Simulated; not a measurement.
# Zr: a listed cell, distorted in several ways

A set of self-consistent runs on Zr under further strains and shifts, distortions that keep the symmetry, other functionals, to map its energy surface near the listed cell.

Method: DFT PBE, scalar-relativistic, plane waves, PAW.

2 further runs of the same task are left out: 1 that didn't finish, 1 set aside as unsound or not needed.

## Step 1: The structure to begin with

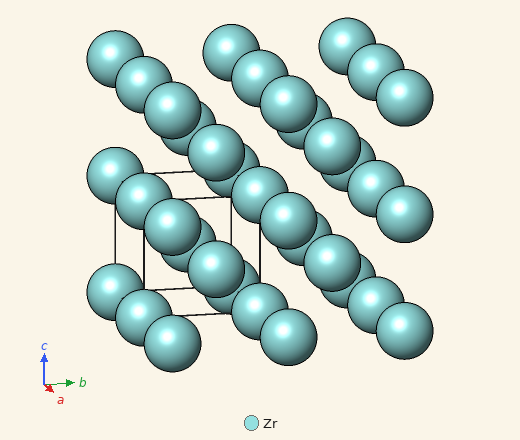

Start, viewed slightly off an axis; zirconium light teal. 2×2×2 cells are drawn. Atoms on the faces are drawn again on the opposite ones. The cell drawn here is the conventional one.

As a file:

```xyz
1
Lattice="-1.8100 1.8100 1.8100 1.8100 -1.8100 1.8100 1.8100 1.8100 -1.8100" Properties=species:S:1:pos:R:3 pbc="T T T"
Zr    0.0000    0.0000    0.0000
```

The structure comes from the Crystallography Open Database.

## Step 2: A change within the space group

What differs from the listed cell: strain xx, yy, zz, yz, xz, xy = -1.7, -1.7, -1.7, +0.0, +0.0, +0.0 %.

input.yaml reads:

```yaml
crystal:
  lattice:
    - [-1.7795739, 1.7795739, 1.7795739]
    - [1.7795739, -1.7795739, 1.7795739]
    - [1.7795739, 1.7795739, -1.7795739]
  atoms:
    - { symbol: Zr, position: [0.0, 0.0, 0.0] }
basis:
  ecutwfc: 420
kpoints:
  mp_grid: { grid: [16, 16, 16] }
hamiltonian:
  xc: pbe
scf:
  occupations: { method: gaussian, width: 0.1 }
output:
  forces: true
  stress: true
  eigenvalues: true
```

Launch:

```console
dft run input.yaml --threads 1 --pin off --max-ram 1331MiB --backend cpu --events-out ev --progress --plain --runs-dir out
```

The log of the run (excerpt; [...] marks lines left out):

```text
Warning: RAYON_NUM_THREADS=1 ignored (pool sized by the plan → 1); use --threads N
[...]
Pseudopotentials: kind: paw
Pseudopotential: Zr, paw, valence charge 12, recommended cutoff 420 eV (normal), Zr.paw
Functional definition: PBE
[...]
Crystal: 1 atoms, lattice volume = 22.543 Å³
Basis set: ecut = 420 eV, 429 PW (Γ), exchange–correlation on 48×48×48 points (8 copies of the dense FFT grid, shifted against one another)
Bands: 10, of which v1, the nominal top of the filled ones, is band 6 counted from 1 (5 counted from 0)
Symmetry: 48 space group operations
Space group: Im-3m (ITA 229), of the structure as read, at distance tolerance 2.8e-5 Å
k-points: 145 of 4096
[...]
SCF iter   1: F=—  HF=-4183.755912 eV  |F-HF|=—  |Δ(HF+E_count)|=         —  Δρ=2.37e-3  dr2=9.45e-4  ethr=1.77e-3  ⟨swp⟩=5.0  Hψ=8192  notcnv=0
[...]
SCF iter   6: F=-4183.755455 eV  HF=-4183.755455 eV  |F-HF|=1.82e-12  |Δ(HF+E_count)|=  2.50e-10  Δρ=3.31e-7  dr2=1.24e-11  ethr=1.03e-11  ⟨swp⟩=1.2  Hψ=4211  notcnv=0
[...]
SCF converged after 6 iterations
Free energy (F): -4183.755455 eV
[...]
E sigma→0 (E₀):  -4183.750592 eV
Entropy (-TS):   -0.009727 eV (-9.727 meV/atom)
Fermi energy:    14.240907 eV
[...]
--- Forces (eV/Å), atoms counted from 1 ---
  atom   1  Zr    -0.00000000     0.00000000     0.00000000
[...]
--- Stress (GPa, compression-positive) ---
        1.155820       0.000000       0.000000
       -0.000000       1.155820       0.000000
       -0.000000      -0.000000       1.155820
  P = ⅓ Tr σ = 1.1558 GPa (11.558 kbar)
--- Band table (eV; the first three rows and the last of 145) ---
  k-point 0: bands = ["-34.1669", "-11.6387", "-11.6387", "-11.6387", "8.8366", "15.3859", "15.3859", "15.3859", "17.9439", "17.9439"]
[...]
```

Run time: 4.1 s. Hardware: 1 thread of an x86-64 CPU, shared host; peak memory 0.34 GiB.

## Step 3: Variant: mp_grid.shift [0.5, 0.5, 0.5], dispersion d3bjatm

input.yaml, as its differences from that of step 2:

```diff
@@ -10,5 +10,6 @@
 kpoints:
-  mp_grid: { grid: [16, 16, 16] }
+  mp_grid: { grid: [16, 16, 16], shift: [0.5, 0.5, 0.5] }
 hamiltonian:
   xc: pbe
+  dispersion: d3bjatm
 scf:
@@ -17,3 +18,3 @@
   forces: true
+  eigenvalues: true
   stress: true
-  eigenvalues: true
```

Launch:

```console
dft run input.yaml --threads 1 --pin off --max-ram 1331MiB --backend cpu --events-out ev --progress --plain --runs-dir out
```

The log of the run (excerpt; [...] marks lines left out):

```text
Warning: RAYON_NUM_THREADS=1 ignored (pool sized by the plan → 1); use --threads N
[...]
Pseudopotentials: kind: paw
Pseudopotential: Zr, paw, valence charge 12, recommended cutoff 420 eV (normal), Zr.paw
Functional definition: PBE
[...]
Crystal: 1 atoms, lattice volume = 22.543 Å³
Basis set: ecut = 420 eV, 429 PW (Γ), exchange–correlation on 48×48×48 points (8 copies of the dense FFT grid, shifted against one another)
Bands: 10, of which v1, the nominal top of the filled ones, is band 6 counted from 1 (5 counted from 0)
Symmetry: 48 space group operations
Space group: Im-3m (ITA 229), of the structure as read, at distance tolerance 2.8e-5 Å
k-points: 140 of 4096
[...]
SCF iter   1: F=—  HF=-4184.258285 eV  |F-HF|=—  |Δ(HF+E_count)|=         —  Δρ=2.42e-3  dr2=1.01e-3  ethr=1.77e-3  ⟨swp⟩=5.0  Hψ=7908  notcnv=0
[...]
SCF iter   6: F=-4184.257782 eV  HF=-4184.257782 eV  |F-HF|=4.55e-12  |Δ(HF+E_count)|=  3.22e-10  Δρ=3.51e-7  dr2=1.42e-11  ethr=1.04e-11  ⟨swp⟩=1.4  Hψ=4099  notcnv=0
[...]
SCF converged after 6 iterations
Free energy (F): -4184.257782 eV
[...]
E sigma→0 (E₀):  -4184.254158 eV
Entropy (-TS):   -0.007249 eV (-7.249 meV/atom)
Fermi energy:    14.250540 eV
[...]
--- Forces (eV/Å), atoms counted from 1 ---
  atom   1  Zr     0.00000000    -0.00000000     0.00000000
[...]
--- Stress (GPa, compression-positive) ---
       -2.449795       0.000000       0.000000
        0.000000      -2.449795      -0.000000
       -0.000000      -0.000000      -2.449795
  P = ⅓ Tr σ = -2.4498 GPa (-24.498 kbar)
--- Band table (eV; the first three rows and the last of 140) ---
  k-point 0: bands = ["-34.1551", "-11.7078", "-11.6439", "-11.6439", "9.0432", "15.2741", "15.2741", "15.6239", "17.8415", "17.8415"]
[...]
```

It took 3.9 s on 1 thread of an x86-64 CPU, shared host; peak memory 0.34 GiB.

```csv
run,ending,energy change,pressure (GPa),gap (eV),force (eV/Å),cycles,time
step 2,converged,0,1.2,0.00,0.00,6,4.1 s
variant,converged,-502.3 meV/atom (offset of the dispersion model),-2.4,0.00,0.00,6,3.9 s
```

Changing the k-point mesh and dispersion term moves the energy by -502.3 meV/atom, and the pressure goes from 1.2 to -2.4 GPa.

## Step 4: A change within the space group

What differs from the listed cell: strain xx, yy, zz, yz, xz, xy = -1.6, -1.6, -1.6, +0.0, +0.0, +0.0 %.

input.yaml, as its differences from that of step 2:

```diff
@@ -2,5 +2,5 @@
   lattice:
-    - [-1.7795739, 1.7795739, 1.7795739]
-    - [1.7795739, -1.7795739, 1.7795739]
-    - [1.7795739, 1.7795739, -1.7795739]
+    - [-1.7804427, 1.7804427, 1.7804427]
+    - [1.7804427, -1.7804427, 1.7804427]
+    - [1.7804427, 1.7804427, -1.7804427]
   atoms:
```

Launch:

```console
dft run input.yaml --threads 1 --pin off --max-ram 1331MiB --backend cpu --events-out ev --progress --plain --runs-dir out
```

The log of the run (excerpt; [...] marks lines left out):

```text
Warning: RAYON_NUM_THREADS=1 ignored (pool sized by the plan → 1); use --threads N
[...]
Pseudopotentials: kind: paw
Pseudopotential: Zr, paw, valence charge 12, recommended cutoff 420 eV (normal), Zr.paw
Functional definition: PBE
[...]
Crystal: 1 atoms, lattice volume = 22.576 Å³
Basis set: ecut = 420 eV, 429 PW (Γ), exchange–correlation on 48×48×48 points (8 copies of the dense FFT grid, shifted against one another)
Bands: 10, of which v1, the nominal top of the filled ones, is band 6 counted from 1 (5 counted from 0)
Symmetry: 48 space group operations
Space group: Im-3m (ITA 229), of the structure as read, at distance tolerance 2.8e-5 Å
k-points: 145 of 4096
[...]
SCF iter   1: F=—  HF=-4183.756126 eV  |F-HF|=—  |Δ(HF+E_count)|=         —  Δρ=2.38e-3  dr2=9.58e-4  ethr=1.77e-3  ⟨swp⟩=5.0  Hψ=8191  notcnv=0
[...]
SCF iter   6: F=-4183.755680 eV  HF=-4183.755680 eV  |F-HF|=1.82e-12  |Δ(HF+E_count)|=  2.95e-10  Δρ=2.66e-7  dr2=8.42e-12  ethr=1.16e-11  ⟨swp⟩=1.3  Hψ=4211  notcnv=0
[...]
SCF converged after 6 iterations
Free energy (F): -4183.755680 eV
[...]
E sigma→0 (E₀):  -4183.750803 eV
Entropy (-TS):   -0.009754 eV (-9.754 meV/atom)
Fermi energy:    14.216896 eV
[...]
--- Forces (eV/Å), atoms counted from 1 ---
  atom   1  Zr    -0.00000000     0.00000000    -0.00000000
[...]
--- Stress (GPa, compression-positive) ---
        1.022426      -0.000000       0.000000
       -0.000000       1.022426      -0.000000
        0.000000      -0.000000       1.022426
  P = ⅓ Tr σ = 1.0224 GPa (10.224 kbar)
--- Band table (eV; the first three rows and the last of 145) ---
  k-point 0: bands = ["-34.1940", "-11.6681", "-11.6681", "-11.6681", "8.8145", "15.3610", "15.3610", "15.3610", "17.9149", "17.9149"]
[...]
```

It took 4 s on 1 thread of an x86-64 CPU, shared host; peak memory 0.34 GiB.

## Step 5: Changing settings: xc lda, occupations.width 0.025, ecutwfc left out

input.yaml reads:

```yaml
crystal:
  lattice:
    - [-1.7804427, 1.7804427, 1.7804427]
    - [1.7804427, -1.7804427, 1.7804427]
    - [1.7804427, 1.7804427, -1.7804427]
  atoms:
    - { symbol: Zr, position: [0.0, 0.0, 0.0] }
kpoints:
  mp_grid: { grid: [16, 16, 16] }
hamiltonian:
  xc: lda
scf:
  occupations: { method: gaussian, width: 0.025 }
output:
  forces: true
  eigenvalues: true
  stress: true
```

Launch:

```console
dft run input.yaml --threads 1 --pin off --max-ram 1331MiB --backend cpu --events-out ev --progress --plain --runs-dir out
```

The log of the run (excerpt; [...] marks lines left out):

```text
Warning: RAYON_NUM_THREADS=1 ignored (pool sized by the plan → 1); use --threads N
[...]
Pseudopotentials: kind: paw
Pseudopotential: Zr, paw, valence charge 12, recommended cutoff 420 eV (normal), Zr.paw
Functional definition: SPW92
[...]
Crystal: 1 atoms, lattice volume = 22.576 Å³
Basis set: ecut = 420 eV, 429 PW (Γ)
Bands: 10, of which v1, the nominal top of the filled ones, is band 6 counted from 1 (5 counted from 0)
Symmetry: 48 space group operations
Space group: Im-3m (ITA 229), of the structure as read, at distance tolerance 2.8e-5 Å
k-points: 145 of 4096
[...]
SCF iter   1: F=—  HF=-4077.389453 eV  |F-HF|=—  |Δ(HF+E_count)|=         —  Δρ=5.61e-3  dr2=4.11e-3  ethr=1.77e-3  ⟨swp⟩=5.2  Hψ=8230  notcnv=0
[...]
SCF iter   6: F=-4077.388673 eV  HF=-4077.388673 eV  |F-HF|=8.14e-11  |Δ(HF+E_count)|=  4.57e-10  Δρ=1.60e-6  dr2=2.23e-10  ethr=1.79e-11  ⟨swp⟩=2.1  Hψ=3970  notcnv=0
[...]
SCF converged after 6 iterations
Free energy (F): -4077.388673 eV
[...]
E sigma→0 (E₀):  -4077.388316 eV
Entropy (-TS):   -0.000714 eV (-0.714 meV/atom)
Fermi energy:    13.945362 eV
[...]
--- Forces (eV/Å), atoms counted from 1 ---
  atom   1  Zr    -0.00000000     0.00000000     0.00000000
[...]
--- Stress (GPa, compression-positive) ---
       -6.020104       0.000000       0.000000
        0.000000      -6.020104      -0.000000
        0.000000       0.000000      -6.020104
  P = ⅓ Tr σ = -6.0201 GPa (-60.201 kbar)
--- Band table (eV; the first three rows and the last of 145) ---
  k-point 0: bands = ["-34.3460", "-11.8533", "-11.8533", "-11.8533", "8.5396", "15.0506", "15.0506", "15.0506", "17.6224", "17.6224"]
[...]
```

Run time: 3.6 s. Hardware: 1 thread of an x86-64 CPU, shared host; peak memory 0.33 GiB.

```csv
run,ending,energy change,pressure (GPa),gap (eV),force (eV/Å),cycles,time
step 4,converged,-,1.0,0.00,0.00,6,4 s
variant,converged,not comparable,-6.0,0.00,0.00,6,3.6 s
```

After a change of functional the difference of the totals has no physical meaning; the pressure goes from 1.0 to -6.0 GPa. The smearing changed too.

(Part 1 of 2 ends here.)
